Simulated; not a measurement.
CH$_{9}$AsGe: geometry relaxation (part 1 of 2)

- system: CH$_{9}$AsGe
- method: RKS PBE0-D4/def2-SVP

The input holds or restrains some coordinates. Forces given for the steps count only the free coordinates. Figures and captions count atoms from 1; the log counts them from 0 in places.

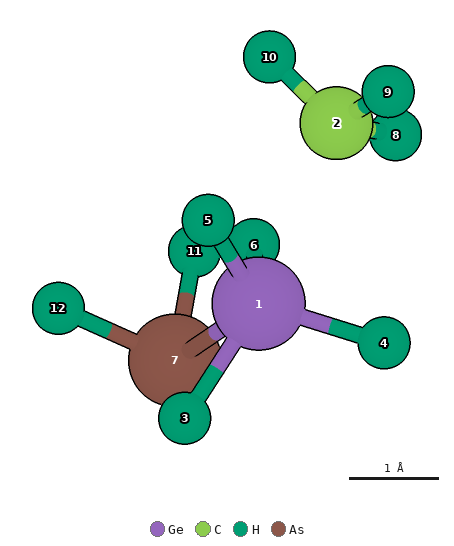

Fig. 1: The input geometry (ball-and-stick view, seen at a tilt; atoms are numbered from 1 in the order of the input). Sticks mark near contacts. Bond lengths as drawn: As–Ge 2.89 Å, As–H 1.50 to 1.51 Å, C–H 1.09 Å and Ge–H 1.50 to 1.58 Å.

### Key numbers

```csv
quantity,value
outcome,converged under the restraints of the input
total energy,−118508.4863 eV
mean-field energy,−118508.2769 eV
dispersion energy,−0.2094 eV
SCF solution under orbital rotations,stable
"largest force (length of the vector) at the end, held atoms and coordinates included",2.475 eV/Å
dipole moment,1.46 D
hardware,"8 threads of Intel Xeon @ 2.50GHz, 31 GiB of memory available, shared host"
wall time,33 s (CPU time 3.3 min)
peak memory,0.39 GiB
```

### Input file
```yaml
crystal:
  periodic: [false, false, false]
  atoms:
    - {symbol: Ge, position_ang: [-1.148700, -0.575700, 0.119000]}
    - {symbol: C, position_ang: [0.288600, 1.243100, 0.898400]}
    - {symbol: H, position_ang: [-1.719700, -1.775100, -0.700000]}
    - {symbol: H, position_ang: [-1.249500, -1.041000, 1.537700]}
    - {symbol: H, position_ang: [-2.095000, 0.526600, -0.284400]}
    - {symbol: H, position_ang: [0.345000, -0.125700, -0.110600]}
    - {symbol: As, position_ang: [1.245000, -1.555500, -1.180800]}
    - {symbol: H, position_ang: [1.188400, 0.961300, 1.441600]}
    - {symbol: H, position_ang: [-0.412300, 1.692700, 1.595000]}
    - {symbol: H, position_ang: [0.540300, 1.977200, 0.137100]}
    - {symbol: H, position_ang: [2.291500, -0.473400, -1.045600]}
    - {symbol: H, position_ang: [0.726500, -0.854500, -2.407300]}
basis:
  gaussian: {orbitals: def2-SVP}
hamiltonian: {xc: pbe0, dispersion: d4}
relax: {f_tol: 0.04, max_steps: 150, escape_saddle: false, constraints: [{distance: [0, 6]}, {distance: [1, 5]}, {distance: [0, 1]}, {distance: [5, 6]}]}
```

Run as:
```bash
dft run in.yaml --threads 8 --pin off --events-out ev --progress --plain --max-ram 19148MiB
```

### The program's output
```
Functional definition: PBE0
  name "PBE0"
  cite "Adamo & Barone, J. Chem. Phys. 110, 6158 (1999) doi:10.1063/1.478522"
  cite "Perdew, Burke & Ernzerhof, Phys. Rev. Lett. 77, 3865 (1996) doi:10.1103/PhysRevLett.77.3865"
  parent pbe
  parameter a = 0.25
  parameter kappa = 0.804
  parameter beta = 0.06672455060314922
  exchange = (1 - a)*pbe_x(kappa = kappa, mu = beta*pi^2/3) + a*exact_x
  correlation = pbe_c(beta = beta)
1341 factors; integrals over basis functions are off by at most 3.0e-4 eV
mean field evaluation 1: about -118501.2268 eV, gradient 5.0e1 eV
mean field evaluation 2: about -118486.4792 eV, gradient 7.6e1 eV
mean field evaluation 4: about -118507.6212 eV, gradient 7.9e0 eV
mean field evaluation 8: about -118507.7955 eV, gradient 5.0e-1 eV
mean field evaluation 16: about -118507.7963 eV, gradient 7.9e-6 eV
mean field -118507.79630562 eV, -4355.0811867622 hartree, gradient 8.2e-6 eV, S^2 0.000000; 0 other end points of the search recorded, 0 dependent functions left out
the calculation of the forces begins
reference -118507.79633381 eV, -4355.0811877981 hartree; 40, 40 occupied and 83, 83 virtual orbitals, 1341 factors
relax step   1: F+E_penalty+E_count = -118508.00781898 eV  Δ(F+E_penalty+E_count) = +0.000e0 eV  max|allowed force component| = 1.077e0 eV/Å  Δτ_max = 0.0000 Å  (27 SCF iters, accepted)
  distance Ge 0 - As 6 held at 2.894700 Å   reaction = -6.6752e-1 eV/Å
  distance C 1 - H 5 held at 1.701433 Å   reaction = +1.5008e0 eV/Å
  distance Ge 0 - C 1 held at 2.445676 Å   reaction = -7.7931e-1 eV/Å
  distance H 5 - As 6 held at 1.999914 Å   reaction = +1.0356e0 eV/Å
these checks for a lower state are left out or cut short: starts, cluster_reference, orbital_swaps, neighbouring_geometries, increment
1341 factors; integrals over basis functions are off by at most 3.2e-4 eV
mean field -118507.95042836 eV, -4355.0868506683 hartree, gradient 1.8e-5 eV, S^2 0.000000; 0 other end points of the search recorded, 0 dependent functions left out
[... from here on the field's lines of each further geometry are left out, up to the last ...]
relax step   2: F+E_penalty+E_count = -118508.16208999 eV  Δ(F+E_penalty+E_count) = -1.543e-1 eV  max|allowed force component| = 7.282e-1 eV/Å  Δτ_max = 0.1926 Å  (28 SCF iters, accepted)
relax step   3: F+E_penalty+E_count = -118508.20831916 eV  Δ(F+E_penalty+E_count) = -4.623e-2 eV  max|allowed force component| = 2.650e-1 eV/Å  Δτ_max = 0.0758 Å  (25 SCF iters, accepted)
relax step   4: F+E_penalty+E_count = -118508.22131522 eV  Δ(F+E_penalty+E_count) = -1.300e-2 eV  max|allowed force component| = 1.668e-1 eV/Å  Δτ_max = 0.1999 Å  (30 SCF iters, accepted)
relax step   5: F+E_penalty+E_count = -118508.25081586 eV  Δ(F+E_penalty+E_count) = -2.950e-2 eV  max|allowed force component| = 8.871e-2 eV/Å  Δτ_max = 0.2000 Å  (29 SCF iters, accepted)
relax step   6: F+E_penalty+E_count = -118508.27452463 eV  Δ(F+E_penalty+E_count) = -2.371e-2 eV  max|allowed force component| = 2.424e-1 eV/Å  Δτ_max = 0.1909 Å  (29 SCF iters, accepted)
relax step   7: F+E_penalty+E_count = -118508.29095211 eV  Δ(F+E_penalty+E_count) = -1.643e-2 eV  max|allowed force component| = 4.469e-1 eV/Å  Δτ_max = 0.1765 Å  (29 SCF iters, accepted)
relax step   8: F+E_penalty+E_count = -118508.36352750 eV  Δ(F+E_penalty+E_count) = -7.258e-2 eV  max|allowed force component| = 3.269e-1 eV/Å  Δτ_max = 0.2000 Å  (29 SCF iters, accepted)
relax step   9: F+E_penalty+E_count = -118508.41035988 eV  Δ(F+E_penalty+E_count) = -4.683e-2 eV  max|allowed force component| = 3.382e-1 eV/Å  Δτ_max = 0.1949 Å  (29 SCF iters, accepted)
relax step  10: F+E_penalty+E_count = -118508.44094276 eV  Δ(F+E_penalty+E_count) = -3.058e-2 eV  max|allowed force component| = 3.146e-1 eV/Å  Δτ_max = 0.1935 Å  (28 SCF iters, accepted)
relax step  11: F+E_penalty+E_count = -118508.45976179 eV  Δ(F+E_penalty+E_count) = -1.882e-2 eV  max|allowed force component| = 2.753e-1 eV/Å  Δτ_max = 0.0936 Å  (25 SCF iters, accepted)
relax step  12: F+E_penalty+E_count = -118508.46145099 eV  Δ(F+E_penalty+E_count) = -1.689e-3 eV  max|allowed force component| = 2.418e-1 eV/Å  Δτ_max = 0.1176 Å  (28 SCF iters, accepted)
relax step  13: F+E_penalty+E_count = -118508.47163897 eV  Δ(F+E_penalty+E_count) = -1.019e-2 eV  max|allowed force component| = 1.560e-1 eV/Å  Δτ_max = 0.0711 Å  (26 SCF iters, accepted)
relax step  14: F+E_penalty+E_count = -118508.47986869 eV  Δ(F+E_penalty+E_count) = -8.230e-3 eV  max|allowed force component| = 3.518e-2 eV/Å  Δτ_max = 0.0806 Å  (25 SCF iters, accepted)
relax step  15: F+E_penalty+E_count = -118508.48139741 eV  Δ(F+E_penalty+E_count) = -1.529e-3 eV  max|allowed force component| = 1.527e-1 eV/Å  Δτ_max = 0.0808 Å  (25 SCF iters, accepted)
relax step  16: F+E_penalty+E_count = -118508.48287693 eV  Δ(F+E_penalty+E_count) = -1.480e-3 eV  max|allowed force component| = 7.411e-2 eV/Å  Δτ_max = 0.0093 Å  (23 SCF iters, accepted)
relax step  17: F+E_penalty+E_count = -118508.48481492 eV  Δ(F+E_penalty+E_count) = -1.938e-3 eV  max|allowed force component| = 1.335e-2 eV/Å  Δτ_max = 0.0638 Å  (25 SCF iters, accepted)
relax step  18: F+E_penalty+E_count = -118508.47280306 eV  Δ(F+E_penalty+E_count) = +1.201e-2 eV  max|allowed force component| = 4.520e-1 eV/Å  Δτ_max = 0.1819 Å  (27 SCF iters, rejected (line search))
relax step  19: F+E_penalty+E_count = -118508.48559174 eV  Δ(F+E_penalty+E_count) = -7.768e-4 eV  max|allowed force component| = 5.078e-2 eV/Å  Δτ_max = 0.0715 Å  (24 SCF iters, accepted)
relax step  20: F+E_penalty+E_count = -118508.48437533 eV  Δ(F+E_penalty+E_count) = +1.216e-3 eV  max|allowed force component| = 1.440e-1 eV/Å  Δτ_max = 0.0714 Å  (25 SCF iters, rejected (line search))
the calculation of the forces begins
reference -118508.27689019 eV, -4355.0988479192 hartree; 40, 40 occupied and 83, 83 virtual orbitals, 1341 factors
relax step  21: F+E_penalty+E_count = -118508.48630298 eV  Δ(F+E_penalty+E_count) = -7.112e-4 eV  max|allowed force component| = 2.906e-3 eV/Å  Δτ_max = 0.0264 Å  (26 SCF iters, accepted)
```

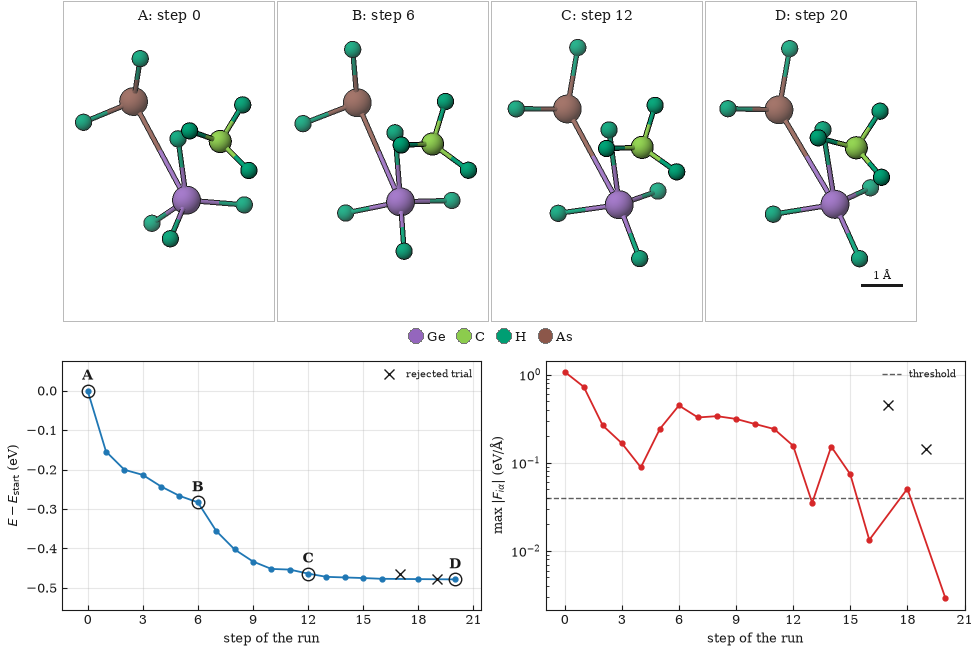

Fig. 2: Frames of the restrained relaxation (ball-and-stick view, seen at a tilt) above the curves, on which the letters mark them (the first geometry is step 0 here and step 1 in the log).

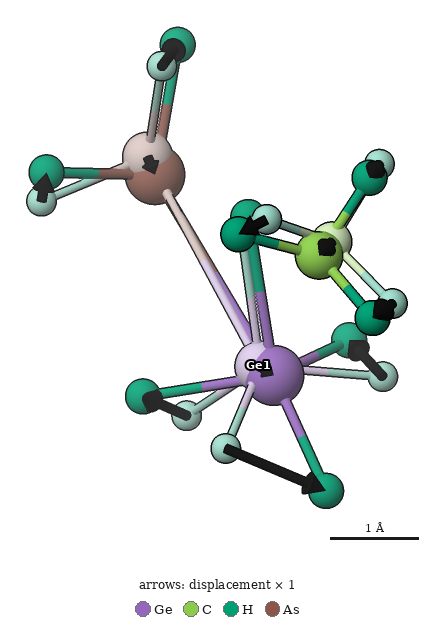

Fig. 3: Start (faint) and end (solid) with the displacements as black arrows, at true length (ball-and-stick view, seen at a tilt). The two geometries are laid on each other by the best rigid fit. After 20 geometry steps the energy has fallen by 0.478 eV. Largest force component: 1.1 eV/Å at the start, 0.0029 eV/Å at the end. The line search rejected the trial steps at points 17, 19 (counted from 0) and went back. H5 moves most after the best rigid fit: 1.33 Å. Largest moves by element: H 1.33 Å, C 0.30 Å, As 0.23 Å, Ge 0.20 Å. Among the contacts that change: Ge1–H6 1.577 → 1.916 Å, Ge1–H5 1.508 → 1.569 Å, Ge1–H4 1.496 → 1.528 Å, Ge1–H3 1.561 → 1.532 Å. Among the angles that change: H5–Ge1–As7 130.3° → 174.1°, H4–Ge1–As7 112.1° → 76.2°, H5–Ge1–H6 110.3° → 139.4°. (Atoms are counted from 1 in the order of the input.)

```
  distance Ge 0 - As 6 held at 2.894700 Å   reaction = -1.3460e0 eV/Å
  distance C 1 - H 5 held at 1.701433 Å   reaction = -4.3838e-1 eV/Å
  distance Ge 0 - C 1 held at 2.445676 Å   reaction = +2.1429e0 eV/Å
  distance H 5 - As 6 held at 1.999914 Å   reaction = +2.0176e0 eV/Å
1341 factors; integrals over basis functions are off by at most 3.4e-4 eV
mean field -118508.27686169 eV, -4355.0988468721 hartree, gradient 5.0e-5 eV, S^2 0.000000; 1 other end points of the search recorded, 0 dependent functions left out
the calculation of the forces begins
reference -118508.27689019 eV, -4355.0988479192 hartree; 40, 40 occupied and 83, 83 virtual orbitals, 1341 factors
Total energy: -118508.48633148 eV, -4355.1065447446 hartree
Atom 0 at    -1.258706    -0.489004     0.277007 Å, force     0.180119     2.243722     1.028476 eV/Å
Atom 1 at     0.154807     1.453585     0.734892 Å, force    -1.344504    -1.326701    -0.201569 eV/Å
Atom 2 at    -1.511229    -0.693579    -1.220019 Å, force    -0.000639     0.000181     0.001333 eV/Å
Atom 3 at    -0.867641    -1.663702     1.172351 Å, force    -0.000936     0.001783    -0.000635 eV/Å
Atom 4 at    -2.571939     0.133470     0.867793 Å, force    -0.001057    -0.000992    -0.000922 eV/Å
Atom 5 at     0.567120    -0.003133    -0.041541 Å, force     0.564926    -2.042747    -1.239793 eV/Å
Atom 6 at     1.021455    -1.656393    -1.071087 Å, force     0.604578     1.124960     0.412679 eV/Å
Atom 7 at     1.045236     1.183856     1.316877 Å, force    -0.002217     0.000234     0.002906 eV/Å
Atom 8 at    -0.552787     2.043878     1.337923 Å, force     0.000485     0.001023    -0.001207 eV/Å
Atom 9 at     0.399352     1.955305    -0.209242 Å, force     0.001574    -0.000255     0.001432 eV/Å
Atom 10 at     2.518949    -1.456516    -0.824075 Å, force    -0.000651    -0.000060    -0.002437 eV/Å
Atom 11 at     1.055482    -0.807767    -2.340778 Å, force    -0.001678    -0.001148    -0.000264 eV/Å
Dipole moment:    -0.108828     0.241886     0.150112 e Å
```

### Trajectory as extended XYZ (Å, eV, eV/Å), 21 frames, from step=1 to step=21
```
12
Properties=species:S:1:pos:R:3:forces:R:3 step=1 energy=-118508.00782
Ge   -1.1487   -0.5757    0.1190   -1.1270  -0.3739   0.0207
C     0.2886    1.2431    0.8984    0.1707  -0.5381  -0.5234
H    -1.7197   -1.7751   -0.7000    0.2460  -0.1532  -0.2481
H    -1.2495   -1.0410    1.5377    0.0366  -0.1783   0.7578
H    -2.0950    0.5266   -0.2844   -0.3622   0.5899  -0.1457
H     0.3450   -0.1257   -0.1106    1.4932   0.8265   0.1671
As    1.2450   -1.5555   -1.1808   -0.2622  -0.1987   0.3204
H     1.1884    0.9613    1.4416    0.3600  -0.3536   0.1334
H    -0.4123    1.6927    1.5950   -0.6499  -0.0953   0.2455
H     0.5403    1.9772    0.1371    0.0556   0.1672  -0.4984
H     2.2915   -0.4734   -1.0456    0.2860   0.2249   0.1583
H     0.7265   -0.8545   -2.4073   -0.2468   0.0827  -0.3876
12
Properties=species:S:1:pos:R:3:forces:R:3 step=2 energy=-118508.16209
Ge   -1.1481   -0.5464    0.1462   -0.2213  -0.3234  -0.3238
C     0.3109    1.2681    0.8949   -0.6455  -0.5824   0.0396
H    -1.5579   -1.7663   -0.7716   -0.1958   0.2640   0.2354
H    -1.2183   -1.0136    1.6000   -0.0033  -0.0498   0.0953
H    -2.0806    0.6079   -0.2595   -0.1038   0.0429  -0.0188
H     0.4402   -0.1052   -0.1012    0.4157   0.5489   0.2228
As    1.1834   -1.5908   -1.2149    0.0353   0.1885   0.4061
H     1.1853    0.9818    1.4962   -0.0130  -0.0057  -0.0040
H    -0.5528    1.5709    1.5448    0.6321  -0.1512  -0.4167
H     0.5486    2.0393    0.1510   -0.0394  -0.0405  -0.0674
H     2.2545   -0.5183   -1.0126    0.1473  -0.0118  -0.1856
H     0.6349   -0.9274   -2.4731   -0.0082   0.1205   0.0170
12
Properties=species:S:1:pos:R:3:forces:R:3 step=3 energy=-118508.20832
Ge   -1.1499   -0.5489    0.1228   -0.1753   0.0171   0.1419
C     0.2904    1.2633    0.9120   -0.1726  -0.5988  -0.4319
H    -1.6288   -1.7499   -0.7671    0.0481   0.0948   0.0163
H    -1.2174   -1.0189    1.5819   -0.0134  -0.0466   0.0081
H    -2.0945    0.6063   -0.2727   -0.0275   0.0359  -0.0003
H     0.4546   -0.0840   -0.1140    0.1758   0.3639   0.3532
As    1.2123   -1.5950   -1.1828   -0.0659   0.2984   0.2061
H     1.2042    0.9854    1.4610   -0.0732   0.0195  -0.0550
H    -0.5194    1.5797    1.6017    0.2548  -0.1362  -0.2650
H     0.4811    2.0128    0.1291   -0.0071  -0.0080   0.1022
H     2.3178   -0.5419   -1.0454    0.0364  -0.0394  -0.0691
H     0.6498   -0.9090   -2.4264    0.0199  -0.0007  -0.0065
12
Properties=species:S:1:pos:R:3:forces:R:3 step=4 energy=-118508.22132
Ge   -1.1615   -0.5299    0.1341   -0.0323   0.4146   0.2109
C     0.2734    1.2918    0.9113   -0.0584  -0.7789  -0.5812
H    -1.6055   -1.6763   -0.8203    0.0686  -0.0307  -0.0910
H    -1.2078   -1.0766    1.5666   -0.0109   0.0098   0.0048
H    -2.1280    0.6338   -0.2052   -0.0083  -0.0478   0.0591
H     0.4635   -0.0734   -0.0863    0.2362   0.2656   0.1656
As    1.2054   -1.6011   -1.1424    0.1102   0.2146   0.0494
H     1.1976    1.0532    1.4598   -0.0529  -0.0426  -0.0719
H    -0.5488    1.5295    1.5933   -0.0461   0.1350   0.1128
H     0.4227    2.0720    0.1500   -0.0412  -0.0772   0.0499
H     2.4338   -0.6696   -1.1464   -0.1668  -0.0506   0.0417
H     0.6554   -0.9536   -2.4143    0.0019  -0.0118   0.0498
12
Properties=species:S:1:pos:R:3:forces:R:3 step=5 energy=-118508.25082
Ge   -1.1664   -0.5141    0.1087    0.0077   0.5424   0.4087
C     0.2631    1.3101    0.8898   -0.2224  -0.7709  -0.4658
H    -1.5665   -1.5597   -0.9780    0.0472   0.0812   0.0318
H    -1.1844   -1.1601    1.4995    0.0068  -0.0369  -0.0407
H    -2.1994    0.6304   -0.0606   -0.0536  -0.0170  -0.0120
H     0.4819   -0.0669   -0.0853    0.1754  -0.1069   0.0361
As    1.2252   -1.6406   -1.0704    0.0411   0.3716   0.1868
H     1.2338    1.0754    1.3544   -0.0653  -0.0324  -0.0699
H    -0.4968    1.5494    1.6468    0.0199   0.0226  -0.0046
H     0.3436    2.0923    0.1233   -0.0195  -0.0170   0.0097
H     2.4291   -0.6888   -1.0901   -0.0248  -0.0473  -0.0363
H     0.6371   -1.0274   -2.3378    0.0875   0.0105  -0.0436
```
